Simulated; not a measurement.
## Single-point calculation, with input and output: Ir₁₆HO (part 1 of 2)

Ir₁₆HO (slab, 18 atoms in the cell), computed with DFT PBE, scalar-relativistic, plane waves, PAW, no spin polarisation.

The structure derives from an entry of the Crystallography Open Database. It belongs to a series of runs on one base structure; here: OH at a bridge Ir-Ir site. Figures and captions count atoms from 1; the log counts them from 0 in places.

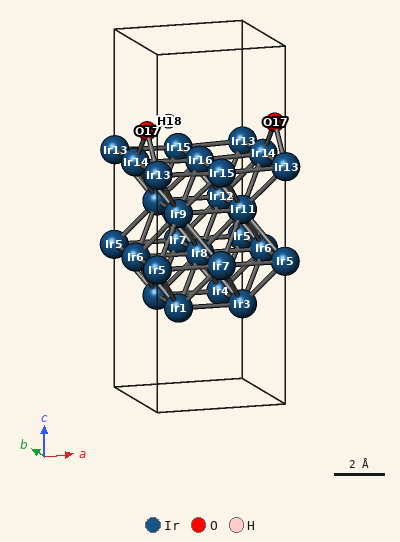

**Figure 1.** The input geometry (ball-and-stick view of the cell of the calculation, with the vacuum cut short, seen slightly off an axis; atoms are numbered from 1 in the order of the input). An atom can appear more than once, as a periodic image.

## The input
```yaml
crystal:
  lattice:
    - [5.42973156, 0.0, 0.0]
    - [0.0, 5.42973156, 0.0]
    - [0.0, 0.0, 26.2190998744]
  atoms:
    - { symbol: Ir, position: [0.25, 0.25, 0.343261212] }
    - { symbol: Ir, position: [0.25, 0.75, 0.343261212] }
    - { symbol: Ir, position: [0.75, 0.25, 0.343261212] }
    - { symbol: Ir, position: [0.75, 0.75, 0.343261212] }
    - { symbol: Ir, position: [0.0, 0.0, 0.4164788239] }
    - { symbol: Ir, position: [0.0, 0.5, 0.4164788239] }
    - { symbol: Ir, position: [0.5, 0.0, 0.4164788239] }
    - { symbol: Ir, position: [0.5, 0.5, 0.4164788239] }
    - { symbol: Ir, position: [0.2499036598, 0.2499999737, 0.4912925934] }
    - { symbol: Ir, position: [0.2495323312, 0.7500001371, 0.4912137536] }
    - { symbol: Ir, position: [0.7494989895, 0.2500013429, 0.4913056079] }
    - { symbol: Ir, position: [0.7520362392, 0.7500006696, 0.4912450314] }
    - { symbol: Ir, position: [0.0001539483, -0.0113820598, 0.5651882647] }
    - { symbol: Ir, position: [0.0001541994, 0.5113791323, 0.5651880638] }
    - { symbol: Ir, position: [0.4999875645, -0.0005528994, 0.5615271192] }
    - { symbol: Ir, position: [0.499983001, 0.5005583049, 0.5615270105] }
    - { symbol: O, position: [0.0028407545, 0.2499992258, 0.6243918008] }
    - { symbol: H, position: [0.1724060236, 0.2500052639, 0.6372371266] }
basis:
  ecutwfc: 600.0
  fft_grid_basis: typed
kpoints:
  mp_grid: { grid: [11, 11, 1] }
hamiltonian:
  xc: pbe
  pseudopotentials: { kind: paw }
scf:
  occupations: { method: gaussian, width: 0.1 }
output:
  forces: true
  eigenvalues: true
  band_densities:
    - { e_range: [-2.0, -1.0] }
    - { e_range: [-1.0, -0.5] }
    - { e_range: [-0.5, -0.25] }
    - { e_range: [-0.25, 0.0] }
    - { e_range: [0.0, 0.25] }
    - { e_range: [0.25, 0.5] }
    - { e_range: [0.5, 1.0] }
    - { e_range: [1.0, 1.5] }
  band_residual_tolerance: 1.0e-05
  write_potential: true
  elf: true
  write_density: true
  volumetric_format: npy
efield:
  axis: 3
  dipole_correction: true
  ramp_width: 0.04
checkpoint:
  read: start.run
  write: ck
  compress: false
  write_wavefunctions: false
  write_every: 100000
```

Launch command:
```bash
dft run input.yaml --threads 4 --pin off --max-ram 8847MiB --backend cpu --events-out ev --progress --plain --runs-dir out
```

## Output
```
Warning: the atoms were moved onto the symmetric positions of the space group found under crystal.symmetry.tolerance 1.0e-5 (fractional; no operation is sought that the atoms, as they stand in a round, miss by more than twice it, and no atom is moved by as much as it), and the run uses the moved positions. Before a round's move an operation carried an atom to 5.17e-5 Å from where it should land, the largest such distance. Atom 17 (counting from 0) moved farthest, by 2.86e-5 Å; the longest move in fractions of the cell, of whichever atom, is 0.52 of the tolerance, in 1 round. To run the atoms as typed, lower crystal.symmetry.tolerance until the operations that they miss are no longer found, or set crystal.symmetry.detect: false (a key that needs symmetry detection or time reversal refuses this as the deck is read). The positions used, in the order of the run's atom list: position: [0.25, 0.25, 0.343261212]; position: [0.25, 0.75, 0.343261212]; position: [0.75, 0.25, 0.343261212]; position: [0.75, 0.75, 0.343261212]; position: [0.0, 9.251823245503502e-18, 0.4164788239]; position: [0.0, 0.5, 0.4164788239]; position: [0.5, 9.251823245503502e-18, 0.4164788239]; position: [0.5, 0.5, 0.4164788239]; position: [0.2499036598, 0.25, 0.4912925934]; position: [0.2495323312, 0.75, 0.4912137536]; position: [0.7494989895, 0.25, 0.4913056079]; position: [0.7520362392, 0.75, 0.4912450314]; position: [0.00015407384999999998, -0.011380596050000006, 0.5651881642500001]; position: [0.00015407384999999998, 0.51138059605, 0.5651881642500001]; position: [0.49998528275, -0.0005556021499999628, 0.5615270648499999]; position: [0.49998528275, 0.50055560215, 0.5615270648499999]; position: [0.0028407545, 0.25, 0.6243918008]; position: [0.1724060236, 0.25, 0.6372371266];
Warning: checkpoint.read: the run can stay near the saved state's solution: 6 site(s) moved relative to the saved geometry (max |Δs| = 5.264e-6 fractional); the SCF starts from the saved state under `checkpoint.density_extrapolation: transplant`, in force with no word given. A run without `checkpoint.read` takes nothing of the state. A lower free energy from it at the same positions (and U, V and field ramp, if any) shows a solution that this start missed, and an equal or higher one rules none out (checkpoint.read, Limitations, in the input reference)
Warning: checkpoint.read: spin treatment differs: saved collinear, current unpolarized; the saved charge density seeds this run and the saved magnetisation is not carried: this deck is unpolarised; the saved density holds an absolute magnetisation of 7.4e-5 μB; saved orbitals and DFT+U occupations are not carried; the saved PAW projector densities are carried summed over spin
Engine: dft, x86_64-unknown-linux-gnu
Pseudopotentials: kind: paw
Pseudopotential: Ir, paw, valence charge 17, recommended cutoff 420 eV (normal), Ir.paw
Pseudopotential: O, paw, valence charge 6, recommended cutoff 420 eV (normal), O.paw
Pseudopotential: H, paw, valence charge 1, recommended cutoff 420 eV (normal), H.paw
Functional definition: PBE
  parameter kappa = 0.804
  parameter beta = 0.06672455060314922
  exchange = pbe_x(kappa = kappa, mu = beta*pi^2/3)
  correlation = pbe_c(beta = beta)
Crystal: 18 atoms, lattice volume = 772.991 Å³
Basis set: ecut = 600 eV, 25853 PW (Γ), exchange–correlation on 90×90×432 points (8 copies of the dense FFT grid, shifted against one another)
Bands: 168, of which v1, the nominal top of the filled ones, is band 140 counted from 1 (139 counted from 0)
Symmetry: 2 space group operations
Space group: Pm (ITA 6), of the structure as read, at distance tolerance 9.2e-5 Å
k-points: 36 of 121 (time reversal used)
Non-local potential: Ir, projectors of the file, l = 0: 3, l = 1: 2, l = 2: 2, l = 3: 1
Non-local potential: O, projectors of the file, l = 0: 2, l = 1: 2, l = 2: 1
Non-local potential: H, projectors of the file, l = 0: 2, l = 1: 1
PAW form: soft (Blöchl's): semilocal exchange-correlation on the pseudo side does not see the compensation charge
PAW one-centre angular grid: Ir, 590 points (default); XC on 64 Gauss nodes
PAW one-centre angular grid: O, 110 points (default); XC on 64 Gauss nodes
PAW one-centre angular grid: H, 110 points (default); XC on 64 Gauss nodes
Initial density: read from a saved state, or passed on in memory by an earlier SCF of this step, an earlier step, the calling program or the single point that the run made first, carried with its atoms to this geometry
Initial wavefunctions: pseudopotential atomic-orbital guess
Functional: x = pbe(κ = 0.804, μ = 0.2195149727645171), c = pbe(β = 0.06672455060314922)
iter 1 solved again at ethr=8.47e-6 eV; its pass at ethr=3.10e-3 eV (dr2=2.36e-2 eV) is discarded
SCF iter   1: F=—  HF=-191537.616445 eV  |F-HF|=—  |Δ(HF+E_count)|=         —  Δρ=1.07e-3  dr2=2.57e-2  ethr=8.47e-6  p=0.085 e·Å  D=1.99e-2 V/Å  ΔV_dip=-0.52 eV  dr2_dipole=7.73e-4  V_vac-E_F(+/−)=5.04/5.56 eV  ⟨swp⟩=3.6  Hψ=42256  notcnv=0  defer=5
efield: sawtooth ramp at fractional position 0.9800 (handed on by an earlier solve), width 0.0400; the density the first Hamiltonian is built on has a dipole p = 0.085 e·Å; the dipole correction subtracts the counter field D = 1.99e-2 V/Å, which shifts the + side's vacuum level by -0.52 eV against the − side's; the planar-averaged density in the ramp window peaks in size at 3.0e-7 e/Å³
preconditioner: auto → LDOS  [metal: Δε(μ)=0.006 eV  Ē_g=6.322 eV  σ=0.100 eV  W_gap=0.03  n_scr=138 (ndim 8)  ℏωp=16.4 eV  f_vac=0.627  D(μ)=22.89/eV (n_scr^D=142)  β→1.0]
SCF iter   2: F=—  HF=-191537.614910 eV  |F-HF|=—  |Δ(HF+E_count)|=   1.54e-3  Δρ=4.03e-4  dr2=1.63e-3  ethr=8.47e-6  p=0.085 e·Å  D=1.98e-2 V/Å  ΔV_dip=-0.52 eV  dr2_dipole=6.06e-5  V_vac-E_F(+/−)=5.06/5.58 eV  ⟨swp⟩=1.8  Hψ=6251  notcnv=0  defer=4
SCF iter   3: F=—  HF=-191537.614844 eV  |F-HF|=—  |Δ(HF+E_count)|=   6.51e-5  Δρ=2.08e-4  dr2=3.99e-4  ethr=5.85e-7  p=0.084 e·Å  D=1.98e-2 V/Å  ΔV_dip=-0.52 eV  dr2_dipole=1.01e-7  V_vac-E_F(+/−)=5.06/5.58 eV  ⟨swp⟩=2.2  Hψ=10080  notcnv=0  defer=4
SCF iter   4: F=—  HF=-191537.614760 eV  |F-HF|=—  |Δ(HF+E_count)|=   8.47e-5  Δρ=3.76e-5  dr2=2.51e-5  ethr=1.43e-7  p=0.085 e·Å  D=1.98e-2 V/Å  ΔV_dip=-0.52 eV  dr2_dipole=9.16e-7  V_vac-E_F(+/−)=5.06/5.58 eV  ⟨swp⟩=2.0  Hψ=8790  notcnv=0  defer=4
SCF iter   5: F=—  HF=-191537.614988 eV  |F-HF|=—  |Δ(HF+E_count)|=   2.28e-4  Δρ=1.21e-5  dr2=2.84e-6  ethr=9.00e-9  p=0.085 e·Å  D=1.98e-2 V/Å  ΔV_dip=-0.52 eV  dr2_dipole=3.10e-7  V_vac-E_F(+/−)=5.06/5.58 eV  ⟨swp⟩=3.0  Hψ=10414  notcnv=0  defer=4
SCF iter   6: F=—  HF=-191537.614988 eV  |F-HF|=—  |Δ(HF+E_count)|=   8.16e-7  Δρ=3.12e-6  dr2=2.65e-7  ethr=1.02e-9  p=0.085 e·Å  D=1.99e-2 V/Å  ΔV_dip=-0.52 eV  dr2_dipole=3.29e-8  V_vac-E_F(+/−)=5.06/5.59 eV  ⟨swp⟩=2.1  Hψ=8635  notcnv=0  defer=4
iter 7 met the thresholds in force, and the SCF goes on: an eigenvalue changes by 12.12 meV, over its tolerance of 10.00 meV (output.eigenvalues, Limitations)
SCF iter   7: F=-191537.614989 eV  HF=-191537.614988 eV  |F-HF|=1.37e-8  |Δ(HF+E_count)|=   1.29e-7  Δρ=1.39e-6  dr2=3.26e-8  ethr=3.58e-11  p=0.085 e·Å  D=1.99e-2 V/Å  ΔV_dip=-0.52 eV  dr2_dipole=5.84e-10  V_vac-E_F(+/−)=5.06/5.59 eV  ⟨swp⟩=33.3  Hψ=57219  notcnv=0
SCF iter   8: F=-191537.614989 eV  HF=-191537.614989 eV  |F-HF|=1.25e-8  |Δ(HF+E_count)|=   1.48e-8  Δρ=6.61e-7  dr2=6.69e-9  ethr=1.17e-11  p=0.085 e·Å  D=1.99e-2 V/Å  ΔV_dip=-0.52 eV  dr2_dipole=2.52e-15  V_vac-E_F(+/−)=5.06/5.59 eV  ⟨swp⟩=18.4  Hψ=46444  notcnv=0
SCF 1 converged in 8 iterations: F = -191537.614989 eV  dr2 = 6.69e-9
  greatest PAW one-centre occupation: 1.000 electrons in one spin orbital (limit 2), on the Ir atom at site 9 (counted from 0), in its partial waves of l = 0
```

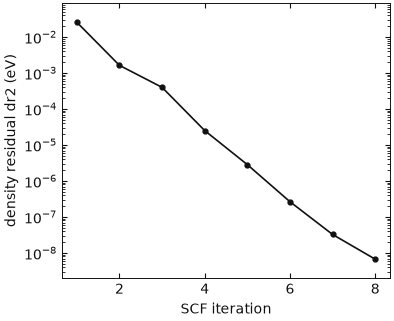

**Figure 2.** Convergence of the self-consistent field: density residual dr2 against the SCF iteration. The residual falls at every step.

```
NSCF: frozen V_eff on 31 k-points
efield: sawtooth ramp at fractional position 0.9800 (kept from the solve that this one continues, or follows in the run), width 0.0400; the density the first Hamiltonian is built on has a dipole p = 0.085 e·Å; the dipole correction subtracts the counter field D = 1.99e-2 V/Å, which shifts the + side's vacuum level by -0.52 eV against the − side's; the planar-averaged density in the ramp window peaks in size at 3.0e-7 e/Å³
SCF converged after 8 iterations
an eigenvalue changed by more than its tolerance at an iteration that met the thresholds in force, so the SCF went on 1 time: the last check was not made
the last check of whether an eigenvalue changes by more than its tolerance under the output density was not made (no_room)
Free energy (F): -191537.614989 eV
Harris-Foulkes:  -191537.614989 eV  (|F-HF|=1.25e-8)
Internal energy: -191537.500634 eV  (E = F + TS)
E sigma→0 (E₀):  -191537.557811 eV
Entropy (-TS):   -0.114354 eV (-6.353 meV/atom)
Fermi energy:    3.914171 eV
Dipole field:    D = 0.019866 V/Å  (p = 0.084865 e·Å, saw-weighted, corrected)
Work function:   Φ+ = 5.0650 eV   Φ− = 5.5858 eV
Levels:          The Fermi level and band energies are counted from a zero that moves with the ramp; work functions are not
--- Per-component energies (eV) ---
  E_band       = -7185.875788
  E_kinetic    = 10130.916511
  E_local      = -529790.409776  (includes V_loc(G=0)·N_el)
  E_nonlocal   = 1219.098927
  E_hartree    = 259939.259315
  E_xc         = -4352.454042
  E_vxc        = -4882.747357  (∫ρ·V_xc dr)
  E_paw        = -147733.532812  (= ΣΔE_a)
  E_vpaw       = -3747.387207  (= ΣTr[D̂ρ^β])
  E_aug_tail   = 0.000240  (compensation charges beyond the density's cutoff)
  E_efield     = 0.000843  (sawtooth field / dipole correction)
  E_vefield    = 6.116647  (∫n·V_field dr)
  E_ewald      = 219049.620161
  E_smearing   = -0.114354  (= −TS)
  E_closure    = -0.000000  (closes the sum)
  Σ components = -191537.614989   (vs F -191537.614989, Δ=0.00e0)
--- Forces (eV/Å), atoms counted from 1 ---
  atom   1  Ir    -0.02886358     0.00000000     0.64761197
  atom   2  Ir     0.07139351     0.00000000     0.61149234
  atom   3  Ir     0.04227077     0.00000000     0.63106857
  atom   4  Ir    -0.10122932     0.00000000     0.62477386
  atom   5  Ir     0.00696717     0.05925636    -0.57777479
  atom   6  Ir     0.00696717    -0.05925636    -0.57777479
  atom   7  Ir     0.00192385     0.12038402    -0.65107886
  atom   8  Ir     0.00192385    -0.12038402    -0.65107886
  atom   9  Ir     0.03041715     0.00000000     0.01564060
  atom  10  Ir    -0.00432761     0.00000000     0.05347715
  atom  11  Ir    -0.02606242     0.00000000     0.01514473
  atom  12  Ir    -0.00523597     0.00000000     0.04012233
  atom  13  Ir    -0.00285024    -0.00207468    -0.05979067
  atom  14  Ir    -0.00285024     0.00207468    -0.05979067
  atom  15  Ir     0.00433259     0.02504876    -0.03779848
  atom  16  Ir     0.00433259    -0.02504876    -0.03779848
  atom  17  O      0.01141584     0.00000000     0.01675020
  atom  18  H     -0.01052713     0.00000000    -0.00320240
  max |Σ_I F_I| component: 6.23e-6 eV/Å
--- Band table (eV; the first three rows and the last of 36) ---
  k-point 0: bands = ["-88.9402", "-88.8999", "-88.8872", "-88.8646", "-88.8604", "-88.8435", "-88.8293", "-88.8082", "-88.4789", "-88.4529", "-88.1336", "-88.1121", "-88.1088", "-88.0872", "-88.0720", "-88.0504", "-46.1103", "-46.0789", "-46.0548", "-46.0440", "-46.0431", "-46.0327", "-46.0020", "-45.8505", "-45.8343", "-45.8078", "-45.7693", "-45.7280", "-45.7107", "-45.7071", "-45.6731", "-45.6703", "-45.6366", "-45.6218", "-45.6056", "-45.5443", "-45.5311", "-45.4934", "-45.4827", "-45.4789",
      "-45.4718", "-45.4038", "-45.3244", "-45.3178", "-45.2473", "-45.2080", "-45.1774", "-45.1710", "-45.1572", "-45.1503", "-45.0873", "-44.9299", "-44.9055", "-44.8836", "-44.8675", "-44.8643", "-44.8447", "-44.8380", "-44.8301", "-44.8128", "-44.8030", "-44.7973", "-44.7702", "-44.7660", "-16.6570", "-6.2676", "-4.6514", "-4.2025", "-3.5093", "-3.4771", "-3.4650", "-3.4292", "-3.3135", "-3.2945", "-3.1888", "-2.8950", "-2.8176", "-2.6806", "-2.6782", "-2.2423",
      "-2.1886", "-1.9922", "-1.9521", "-1.9480", "-1.7544", "-1.6897", "-1.4264", "-1.1466", "-1.0957", "-0.8594", "-0.4258", "-0.2739", "-0.2655", "-0.2298", "-0.2186", "0.0039", "0.1073", "0.1693", "0.2118", "0.4692", "0.5236", "0.5320", "0.5631", "0.5717", "0.6729", "0.7136", "0.7766", "0.9626", "1.0183", "1.1085", "1.2740", "1.4233", "1.6553", "1.6775", "1.7846", "1.7861", "1.7970", "1.8186", "1.9768", "2.0923",
      "2.5276", "3.1039", "3.1145", "3.1319", "3.2037", "3.2880", "3.3923", "3.5107", "3.6479", "3.6916", "3.7277", "3.7800", "3.8152", "3.8356", "3.9490", "3.9527", "3.9890", "4.4375", "4.4624", "4.5189", "4.6003", "4.6335", "4.6811", "4.7474", "4.7803", "4.9618", "5.0502", "5.0966", "5.2630", "5.4319", "5.4442", "5.4772", "5.5087", "5.5910", "6.0730", "6.0738", "6.2143", "6.6798", "6.7169", "6.7566",
      "6.7962", "7.3682", "7.6974", "8.8006", "9.0050", "9.0055", "9.2624", "9.5796"]
```

Run time: a run of the calculation behind this (18 atoms in its input) took 13 min of wall time on 4 threads of Intel Xeon Platinum 8259CL (Skylake/Cascade Lake), with a peak memory of 7.6 GiB. The host was shared, so the time is rough. The program was a development build.
